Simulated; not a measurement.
**C₂H₃BClF: one molecule under many settings**

Aim: run C₂H₃BClF under a spread of inputs, and see what each costs and gives.

Method: the settings change from run to run; program: unnamed code, Gaussian basis.

## Step 1: The molecule

The structure was relaxed beforehand with PBE0-D4 in a triple-zeta def2 set.

SMILES `B/C=C(\F)Cl`, 8 atoms, charge 0, spin multiplicity 1.

Atoms are counted from 1 here; the program's logs count them from 0.

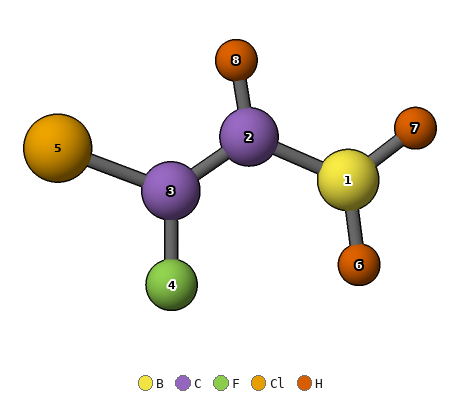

The geometry (boron yellow, carbon purple, fluorine green, chlorine amber, hydrogen orange); atoms are numbered from 1 in the order of the file.

Geometry (Å):

```xyz
8
charge 0, multiplicity 1
B     0.0827   -0.6979    1.1790
C     0.4471    0.2738    0.0620
C    -0.2983    0.4102   -1.0399
F    -1.3992   -0.2665   -1.2667
Cl    0.0415    1.4722   -2.3307
H    -0.8957   -1.3768    1.1012
H     0.7868   -0.7776    2.1411
H     1.3271    0.9055    0.0983
```

## Step 2: SPW92/def2-TZVPP

Set apart from the defaults: a grid of angular degree 47, the search for lower states set to full.

The input, in.yaml:

```yaml
crystal:
  periodic: [false, false, false]
  atoms:
    - {symbol: B, position_ang: [0.082690, -0.697896, 1.178952]}
    - {symbol: C, position_ang: [0.447149, 0.273844, 0.062011]}
    - {symbol: C, position_ang: [-0.298300, 0.410199, -1.039921]}
    - {symbol: F, position_ang: [-1.399178, -0.266514, -1.266656]}
    - {symbol: Cl, position_ang: [0.041494, 1.472234, -2.330715]}
    - {symbol: H, position_ang: [-0.895667, -1.376794, 1.101221]}
    - {symbol: H, position_ang: [0.786817, -0.777586, 2.141058]}
    - {symbol: H, position_ang: [1.327093, 0.905511, 0.098253]}
basis:
  gaussian: {orbitals: def2-TZVPP, final_grid: {core_spheres: 20, valence_spheres: 16, degree: 47}}
hamiltonian: {xc: {name: SPW92}}
scf: {lower_state_search: full}
output: {forces: true}
```

Command:

```bash
> dft run in.yaml --threads 2 --pin off --events-out ev --progress --plain --max-ram 4352MiB
```

Standard output:

```text
Functional definition: SPW92
  name "SPW92"
  cite "Dirac, Proc. Camb. Phil. Soc. 26, 376 (1930) doi:10.1017/S0305004100016108"
  cite "Slater, Phys. Rev. 81, 385 (1951) doi:10.1103/PhysRev.81.385"
  cite "Perdew & Wang, Phys. Rev. B 45, 13244 (1992) doi:10.1103/PhysRevB.45.13244"
  exchange = slater_x
  correlation = pw_c
1156 factors; their error is unknown
mean field evaluation 1: about -17942.2651 eV, gradient 7.1e1 eV
mean field evaluation 2: about -17866.8981 eV, gradient 1.6e2 eV
mean field evaluation 4: about -17952.2658 eV, gradient 3.3e1 eV
mean field evaluation 8: about -17955.0529 eV, gradient 3.2e-1 eV
mean field evaluation 16: about -17955.0292 eV, gradient 6.3e-4 eV
mean field -17955.02924141 eV, -659.8351542658 hartree, gradient 4.4e-5 eV, S^2 0.000000; 0 other end points of the search recorded, 0 dependent functions left out
the calculation of the forces begins
reference -17955.02927845 eV, -659.8351556270 hartree; 23, 23 occupied and 185, 185 virtual orbitals, 1156 factors
Total energy: -17955.02927845 eV, -659.8351556270 hartree
Atom 0 at     0.082690    -0.697896     1.178952 Å, force     0.132561     0.341672    -0.386133 eV/Å
Atom 1 at     0.447149     0.273844     0.062011 Å, force    -0.257098    -0.426996     0.374128 eV/Å
Atom 2 at    -0.298300     0.410199    -1.039921 Å, force    -0.150543     0.033086    -0.230860 eV/Å
Atom 3 at    -1.399178    -0.266514    -1.266656 Å, force     0.089893     0.051768     0.024081 eV/Å
Atom 4 at     0.041494     1.472234    -2.330715 Å, force    -0.037405    -0.102057     0.118386 eV/Å
Atom 5 at    -0.895667    -1.376794     1.101221 Å, force    -0.176779    -0.098362    -0.053164 eV/Å
Atom 6 at     0.786817    -0.777586     2.141058 Å, force     0.116578     0.000683     0.136843 eV/Å
Atom 7 at     1.327093     0.905511     0.098253 Å, force     0.282793     0.200207     0.016720 eV/Å
Dipole moment:     0.116967     0.195431    -0.172975 e Å
```

It took 2.6 s on 2 threads of Arm Neoverse V2, shared host.

Largest force 0.623 eV/Å, dipole 1.37 D.

## Step 3: B97/def2-mTZVPP

Options: the search for lower states set to full.

Edit in.yaml of step 2 so:

```diff
@@ -12,4 +12,4 @@
 basis:
-  gaussian: {orbitals: def2-TZVPP, final_grid: {core_spheres: 20, valence_spheres: 16, degree: 47}}
-hamiltonian: {xc: {name: SPW92}}
+  gaussian: {orbitals: def2-mTZVPP}
+hamiltonian: {xc: {name: B97}}
 scf: {lower_state_search: full}
```

The command is unchanged.

Standard output:

```text
Functional definition: B97
  name "B97"
  cite "Becke, J. Chem. Phys. 107, 8554 (1997) doi:10.1063/1.475007"
  parameter cx = 0.1943
  parameter cx0 = 0.8094
  parameter cx1 = 0.5073
  parameter cx2 = 0.7481
  parameter css0 = 0.1737
  parameter css1 = 2.3487
  parameter css2 = -2.4868
  parameter cos0 = 0.9454
  parameter cos1 = 0.7471
  parameter cos2 = -4.5961
  exchange = spin_sum(e_x_unif_s*poly(b97_u_x, cx0, cx1, cx2)) + cx*exact_x
  correlation = spin_sum(e_c_pw_same_spin*poly(b97_u_same, css0, css1, css2))
      + integral(e_c_pw_opposite_spin*poly(b97_u_opposite, cos0, cos1, cos2))
1119 factors; integrals over basis functions are off by at most 1.2e-3 eV
mean field evaluation 1: about -18029.4964 eV, gradient 5.3e1 eV
mean field evaluation 2: about -18029.6816 eV, gradient 5.3e1 eV
mean field evaluation 4: about -18035.7376 eV, gradient 1.5e1 eV
mean field evaluation 8: about -18036.3361 eV, gradient 2.6e-1 eV
mean field evaluation 16: about -18036.3428 eV, gradient 1.5e-4 eV
mean field -18036.34280391 eV, -662.8233725715 hartree, gradient 2.0e-5 eV, S^2 0.000000; 0 other end points of the search recorded, 0 dependent functions left out
the calculation of the forces begins
reference -18036.34282992 eV, -662.8233735273 hartree; 23, 23 occupied and 100, 100 virtual orbitals, 1119 factors
Total energy: -18036.34282992 eV, -662.8233735273 hartree
Atom 0 at     0.082690    -0.697896     1.178952 Å, force    -0.020528    -0.134976     0.192398 eV/Å
Atom 1 at     0.447149     0.273844     0.062011 Å, force     0.188172     0.005292     0.212895 eV/Å
Atom 2 at    -0.298300     0.410199    -1.039921 Å, force     0.030868    -0.164837     0.300048 eV/Å
Atom 3 at    -1.399178    -0.266514    -1.266656 Å, force    -0.437720    -0.269611    -0.089259 eV/Å
Atom 4 at     0.041494     1.472234    -2.330715 Å, force     0.163926     0.519561    -0.634206 eV/Å
Atom 5 at    -0.895667    -1.376794     1.101221 Å, force     0.032021     0.013922     0.015384 eV/Å
Atom 6 at     0.786817    -0.777586     2.141058 Å, force    -0.021227     0.000082    -0.025659 eV/Å
Atom 7 at     1.327093     0.905511     0.098253 Å, force     0.064488     0.030567     0.028398 eV/Å
Dipole moment:     0.122626     0.163268    -0.114983 e Å
```

Run time: 5.5 s. Hardware: 2 threads of Arm Neoverse V2, shared host; peak memory 0.28 GiB.

Largest force 0.836 eV/Å, dipole 1.13 D.

## Step 4: BLYP/6-31++G**

Set apart from the defaults: charge +1, multiplicity 2.

Edit in.yaml of step 3 so:

```diff
@@ -12,5 +12,5 @@
 basis:
-  gaussian: {orbitals: def2-mTZVPP}
-hamiltonian: {xc: {name: B97}}
-scf: {lower_state_search: full}
-output: {forces: true}
+  gaussian: {orbitals: "6-31++G**"}
+total_charge: 1
+magnetization: {spin_polarized: true, initial_magnetization: 1}
+hamiltonian: {xc: {name: BLYP}}
```

Same command.

Standard output:

```text
Functional definition: BLYP
  name "BLYP"
  cite "Becke, Phys. Rev. A 38, 3098 (1988) doi:10.1103/PhysRevA.38.3098"
  cite "Lee, Yang & Parr, Phys. Rev. B 37, 785 (1988) doi:10.1103/PhysRevB.37.785"
  parameter beta = 0.0042
  parameter a = 0.04918
  parameter b = 0.132
  parameter c = 0.2533
  parameter d = 0.349
  exchange = b88_x(beta = beta)
  correlation = lyp_c(a = a, b = b, c = c, d = d)
1135 factors; their error is unknown
mean field evaluation 1: about -17988.8874 eV, gradient 8.2e1 eV
mean field evaluation 2: about -17692.1031 eV, gradient 2.2e2 eV
mean field evaluation 4: about -18017.0928 eV, gradient 3.5e1 eV
mean field evaluation 8: about -18021.9746 eV, gradient 1.6e1 eV
mean field evaluation 16: about -18025.6590 eV, gradient 7.8e-3 eV
mean field evaluation 32: about -18023.0574 eV, gradient 1.1e1 eV
mean field -18025.59353630 eV, -662.4283442729 hartree, gradient 1.1e-5 eV, S^2 0.752338; 5 other end points of the search recorded, 0 dependent functions left out
reference -18025.59394909 eV, -662.4283594427 hartree; 23, 22 occupied and 94, 95 virtual orbitals, 1135 factors
Total energy: -18025.59394909 eV, -662.4283594427 hartree
```

Run time: 15 s. Hardware: 2 threads of Arm Neoverse V2, shared host; peak memory 0.29 GiB.

⟨S²⟩ 0.752.

## Step 5: r2SCANh/STO-3G

This run has multiplicity 3, atoms shaken by 0.15 Å, a grid of angular degree 23.

The input, in.yaml:

```yaml
crystal:
  periodic: [false, false, false]
  atoms:
    - {symbol: B, position_ang: [0.013406, -0.762556, 1.188037]}
    - {symbol: C, position_ang: [0.416686, 0.440338, 0.114952]}
    - {symbol: C, position_ang: [-0.263785, 0.718431, -1.069242]}
    - {symbol: F, position_ang: [-1.572772, -0.180691, -1.374224]}
    - {symbol: Cl, position_ang: [0.404462, 1.476012, -2.402715]}
    - {symbol: H, position_ang: [-0.967014, -1.486034, 0.920555]}
    - {symbol: H, position_ang: [0.916088, -0.644193, 2.028980]}
    - {symbol: H, position_ang: [1.568119, 0.802085, 0.063274]}
basis:
  gaussian: {orbitals: STO-3G, final_grid: {core_spheres: 8, valence_spheres: 7, degree: 23}}
magnetization: {spin_polarized: true, initial_magnetization: 2}
hamiltonian: {xc: {name: r2SCANh}}
output: {forces: true}
```

Launched as before.

Standard output:

```text
Functional definition: r2SCANh
  name "r2SCANh"
  cite "Bursch, Neugebauer, Ehlert & Grimme, J. Chem. Phys. 156, 134105 (2022) doi:10.1063/5.0086040"
  cite "Furness, Kaplan, Ning, Perdew & Sun, J. Phys. Chem. Lett. 11, 8208 (2020) doi:10.1021/acs.jpclett.0c02405"
  cite "Furness, Kaplan, Ning, Perdew & Sun, J. Phys. Chem. Lett. 11, 9248 (2020) doi:10.1021/acs.jpclett.0c03077"
  parent r2scan
  parameter a = 0.1
  parameter k0 = 0.174
  parameter k1 = 0.065
  parameter a1 = 4.9479
  exchange = (1 - a)*r2scan_x(k0 = k0, k1 = k1, a1 = a1) + a*exact_x
  correlation = r2scan_c
418 factors; integrals over basis functions are off by at most 5.3e-5 eV
mean field evaluation 1: about -17818.1681 eV, gradient 1.4e1 eV
mean field evaluation 2: about -17811.2170 eV, gradient 3.1e1 eV
mean field evaluation 4: about -17819.9972 eV, gradient 2.7e0 eV
mean field evaluation 8: about -17819.9579 eV, gradient 2.6e-1 eV
mean field evaluation 16: about -17819.9594 eV, gradient 4.5e-4 eV
mean field -17819.95943641 eV, -654.8714304856 hartree, gradient 3.7e-5 eV, S^2 2.006778; 0 other end points of the search recorded, 0 dependent functions left out
the calculation of the forces begins
reference -17819.95944079 eV, -654.8714306469 hartree; 24, 22 occupied and 8, 10 virtual orbitals, 418 factors
Total energy: -17819.95944079 eV, -654.8714306469 hartree
Atom 0 at     0.013406    -0.762556     1.188037 Å, force     1.555956     2.608144    -1.811624 eV/Å
Atom 1 at     0.416686     0.440338     0.114952 Å, force     4.510001    -3.439266     5.367758 eV/Å
Atom 2 at    -0.263785     0.718431    -1.069242 Å, force    -9.967368    -3.126546    -2.059537 eV/Å
Atom 3 at    -1.572772    -0.180691    -1.374224 Å, force     5.615603     3.422713     1.042923 eV/Å
Atom 4 at     0.404462     1.476012    -2.402715 Å, force     1.555217     1.523916    -3.450348 eV/Å
Atom 5 at    -0.967014    -1.486034     0.920555 Å, force     1.798357     1.117174     0.982968 eV/Å
Atom 6 at     0.916088    -0.644193     2.028980 Å, force    -1.996989    -1.217062    -0.496618 eV/Å
Atom 7 at     1.568119     0.802085     0.063274 Å, force    -3.070779    -0.889074     0.424477 eV/Å
Dipole moment:     0.095452     0.090486    -0.069211 e Å
```

Wall time 1.1 s (2 threads of Arm Neoverse V2, shared host).

Largest force 10.647 eV/Å, dipole 0.71 D, ⟨S²⟩ 2.007.

## Step 6: B97/pcseg-2

Options: coordinates scaled by 1.25, finite nuclei, the search for lower states set to full.

The input, in.yaml:

```yaml
crystal:
  periodic: [false, false, false]
  atoms:
    - {symbol: B, position_ang: [0.103363, -0.872369, 1.473690]}
    - {symbol: C, position_ang: [0.558937, 0.342305, 0.077513]}
    - {symbol: C, position_ang: [-0.372875, 0.512748, -1.299902]}
    - {symbol: F, position_ang: [-1.748972, -0.333142, -1.583320]}
    - {symbol: Cl, position_ang: [0.051868, 1.840292, -2.913394]}
    - {symbol: H, position_ang: [-1.119584, -1.720993, 1.376526]}
    - {symbol: H, position_ang: [0.983522, -0.971982, 2.676322]}
    - {symbol: H, position_ang: [1.658867, 1.131889, 0.122817]}
basis:
  gaussian: {orbitals: pcseg-2, nuclear_model: gaussian}
hamiltonian: {xc: {name: B97}}
scf: {lower_state_search: full}
```

Same command.

Standard output:

```text
Functional definition: B97
  name "B97"
  cite "Becke, J. Chem. Phys. 107, 8554 (1997) doi:10.1063/1.475007"
  parameter cx = 0.1943
  parameter cx0 = 0.8094
  parameter cx1 = 0.5073
  parameter cx2 = 0.7481
  parameter css0 = 0.1737
  parameter css1 = 2.3487
  parameter css2 = -2.4868
  parameter cos0 = 0.9454
  parameter cos1 = 0.7471
  parameter cos2 = -4.5961
  exchange = spin_sum(e_x_unif_s*poly(b97_u_x, cx0, cx1, cx2)) + cx*exact_x
  correlation = spin_sum(e_c_pw_same_spin*poly(b97_u_same, css0, css1, css2))
      + integral(e_c_pw_opposite_spin*poly(b97_u_opposite, cos0, cos1, cos2))
1082 factors; their error is unknown
mean field evaluation 1: about -18024.6121 eV, gradient 4.3e1 eV
mean field evaluation 2: about -17996.4299 eV, gradient 1.1e2 eV
mean field evaluation 4: about -18028.5202 eV, gradient 1.3e1 eV
mean field evaluation 8: about -18029.0195 eV, gradient 2.9e-1 eV
mean field evaluation 16: about -18029.0363 eV, gradient 1.5e-4 eV
mean field -18029.03627130 eV, -662.5548624506 hartree, gradient 1.6e-5 eV, S^2 0.000000; 0 other end points of the search recorded, 0 dependent functions left out
reference -18029.03630344 eV, -662.5548636318 hartree; 23, 23 occupied and 173, 173 virtual orbitals, 1082 factors
Total energy: -18029.03630344 eV, -662.5548636318 hartree
```

Run time: 6.5 s. Hardware: 2 threads of Arm Neoverse V2, shared host; peak memory 0.42 GiB.

## Step 7: B2GP-PLYP/STO-3G

Options: density fitting with def2-universal-jkfit, finite nuclei, relativity set to scalar.

The input, in.yaml:

```yaml
crystal:
  periodic: [false, false, false]
  atoms:
    - {symbol: B, position_ang: [0.082690, -0.697896, 1.178952]}
    - {symbol: C, position_ang: [0.447149, 0.273844, 0.062011]}
    - {symbol: C, position_ang: [-0.298300, 0.410199, -1.039921]}
    - {symbol: F, position_ang: [-1.399178, -0.266514, -1.266656]}
    - {symbol: Cl, position_ang: [0.041494, 1.472234, -2.330715]}
    - {symbol: H, position_ang: [-0.895667, -1.376794, 1.101221]}
    - {symbol: H, position_ang: [0.786817, -0.777586, 2.141058]}
    - {symbol: H, position_ang: [1.327093, 0.905511, 0.098253]}
basis:
  gaussian: {orbitals: STO-3G, fitting: {mean_field: def2-universal-jkfit}, nuclear_model: gaussian}
hamiltonian: {xc: {name: B2GP-PLYP}, pseudopotentials: {relativity: scalar}}
output: {forces: true}
```

Launched as before.

Standard output:

```text
Functional definition: B2GP-PLYP
  name "B2GP-PLYP"
  cite "Karton, Tarnopolsky, Lamère, Schatz & Martin, J. Phys. Chem. A 112, 12868 (2008) doi:10.1021/jp801805p"
  cite "Becke, Phys. Rev. A 38, 3098 (1988) doi:10.1103/PhysRevA.38.3098"
  cite "Lee, Yang & Parr, Phys. Rev. B 37, 785 (1988) doi:10.1103/PhysRevB.37.785"
  parameter a = 0.65
  parameter c = 0.36
  exchange = (1 - a)*b88_x + a*exact_x
  correlation = (1 - c)*lyp_c + c*(mp2_os + mp2_ss)
484 factors; integrals over basis functions are off by at most 9.1e-3 eV
mean field evaluation 1: about -17838.3663 eV, gradient 3.1e1 eV
mean field evaluation 2: about -17838.3671 eV, gradient 3.1e1 eV
mean field evaluation 4: about -17841.7755 eV, gradient 2.3e0 eV
mean field evaluation 8: about -17841.8013 eV, gradient 6.9e-2 eV
mean field -17841.80129816 eV, -655.6741041000 hartree, gradient 5.4e-6 eV, S^2 0.000000; 0 other end points of the search recorded, 0 dependent functions left out
9 core orbitals not correlated: weight in the atoms' cores, before any rotation towards them, 1.000 or more for the frozen orbitals, at most 0.000 for the correlated occupied ones
reference -17841.80137742 eV, -655.6741070128 hartree; 14, 14 occupied and 9, 9 virtual orbitals, 484 factors
second order -5.95319764 eV of doubles, -0.00000000 eV of singles
the calculation of the forces begins
mean field evaluation 16: about -17841.8013 eV, gradient 5.4e-6 eV
Total energy: -17843.94452857 eV, -655.7528663649 hartree
Relativity: scalar
Atom 0 at     0.082690    -0.697896     1.178952 Å, force    -0.080814    -0.414311     0.566686 eV/Å
Atom 1 at     0.447149     0.273844     0.062011 Å, force     1.011487    -0.218575     1.546363 eV/Å
Atom 2 at    -0.298300     0.410199    -1.039921 Å, force    -0.317048    -1.136003     1.436332 eV/Å
Atom 3 at    -1.399178    -0.266514    -1.266656 Å, force    -2.119291    -1.391174    -0.295431 eV/Å
Atom 4 at     0.041494     1.472234    -2.330715 Å, force     1.010544     2.507533    -2.800526 eV/Å
Atom 5 at    -0.895667    -1.376794     1.101221 Å, force     0.586371     0.415798     0.031906 eV/Å
Atom 6 at     0.786817    -0.777586     2.141058 Å, force    -0.489226     0.018101    -0.609470 eV/Å
Atom 7 at     1.327093     0.905511     0.098253 Å, force     0.397977     0.218631     0.124140 eV/Å
Dipole moment:    -0.026497    -0.012983    -0.010790 e Å
```

Run time: 1.4 s. Hardware: 2 threads of Arm Neoverse V2, shared host.

Largest force 3.893 eV/Å, dipole 0.15 D.

## Step 8: r2SCAN0/cc-pVTZ-DK

Options: coordinates scaled by 1.05, D3(BJ) dispersion.

The input, in.yaml:

```yaml
crystal:
  periodic: [false, false, false]
  atoms:
    - {symbol: B, position_ang: [0.086825, -0.732790, 1.237900]}
    - {symbol: C, position_ang: [0.469507, 0.287536, 0.065111]}
    - {symbol: C, position_ang: [-0.313215, 0.430709, -1.091917]}
    - {symbol: F, position_ang: [-1.469136, -0.279839, -1.329989]}
    - {symbol: Cl, position_ang: [0.043569, 1.545845, -2.447251]}
    - {symbol: H, position_ang: [-0.940450, -1.445634, 1.156282]}
    - {symbol: H, position_ang: [0.826158, -0.816465, 2.248111]}
    - {symbol: H, position_ang: [1.393448, 0.950787, 0.103166]}
basis:
  gaussian: {orbitals: cc-pVTZ-DK}
hamiltonian: {xc: {name: r2SCAN0}, dispersion: d3bj}
output: {forces: true}
```

The command is unchanged.

Standard output:

```text
Warning: the engine holds no damping parameters fitted to this dispersion correction and functional, so the run takes those fitted to r2scan0 beside the three-body term, which d3bj leaves out (hamiltonian.dispersion, under Limitations)
Functional definition: r2SCAN0
  name "r2SCAN0"
  cite "Bursch, Neugebauer, Ehlert & Grimme, J. Chem. Phys. 156, 134105 (2022) doi:10.1063/5.0086040"
  cite "Furness, Kaplan, Ning, Perdew & Sun, J. Phys. Chem. Lett. 11, 8208 (2020) doi:10.1021/acs.jpclett.0c02405"
  cite "Furness, Kaplan, Ning, Perdew & Sun, J. Phys. Chem. Lett. 11, 9248 (2020) doi:10.1021/acs.jpclett.0c03077"
  parent r2scan
  parameter a = 0.25
  parameter k0 = 0.174
  parameter k1 = 0.065
  parameter a1 = 4.9479
  exchange = (1 - a)*r2scan_x(k0 = k0, k1 = k1, a1 = a1) + a*exact_x
  correlation = r2scan_c
1193 factors; their error is unknown
mean field evaluation 1: about -18072.3548 eV, gradient 4.3e1 eV
mean field evaluation 2: about -18065.8518 eV, gradient 6.3e1 eV
mean field evaluation 4: about -18076.7325 eV, gradient 4.9e0 eV
mean field evaluation 8: about -18076.7904 eV, gradient 9.6e-2 eV
mean field evaluation 16: about -18076.8602 eV, gradient 2.9e-4 eV
mean field -18076.86019772 eV, -664.3123593304 hartree, gradient 6.7e-5 eV, S^2 0.000000; 0 other end points of the search recorded, 0 dependent functions left out
the calculation of the forces begins
reference -18076.86020631 eV, -664.3123596458 hartree; 23, 23 occupied and 173, 173 virtual orbitals, 1193 factors
Total energy: -18076.90919979 eV, -664.3141601233 hartree
Relativity: scalar
Atom 0 at     0.086825    -0.732790     1.237900 Å, force    -0.008265     0.227052    -0.370180 eV/Å
Atom 1 at     0.469507     0.287536     0.065111 Å, force    -1.066847     0.224662    -1.626837 eV/Å
Atom 2 at    -0.313215     0.430709    -1.091917 Å, force     0.194511    -0.641168     1.253806 eV/Å
Atom 3 at    -1.469136    -0.279839    -1.329989 Å, force     2.543830     1.591959     0.478895 eV/Å
Atom 4 at     0.043569     1.545845    -2.447251 Å, force    -0.492064    -1.350076     1.569606 eV/Å
Atom 5 at    -0.940450    -1.445634     1.156282 Å, force     1.158345     0.836158     0.040093 eV/Å
Atom 6 at     0.826158    -0.816465     2.248111 Å, force    -0.791924     0.146571    -1.173173 eV/Å
Atom 7 at     1.393448     0.950787     0.103166 Å, force    -1.537586    -1.035158    -0.172209 eV/Å
Dipole moment:     0.171103     0.136514    -0.014809 e Å
```

Wall time 7 s (2 threads of Arm Neoverse V2, shared host); peak memory 0.46 GiB.

Largest force 3.039 eV/Å, dipole 1.05 D.

(Continued in part 2 of 2.)
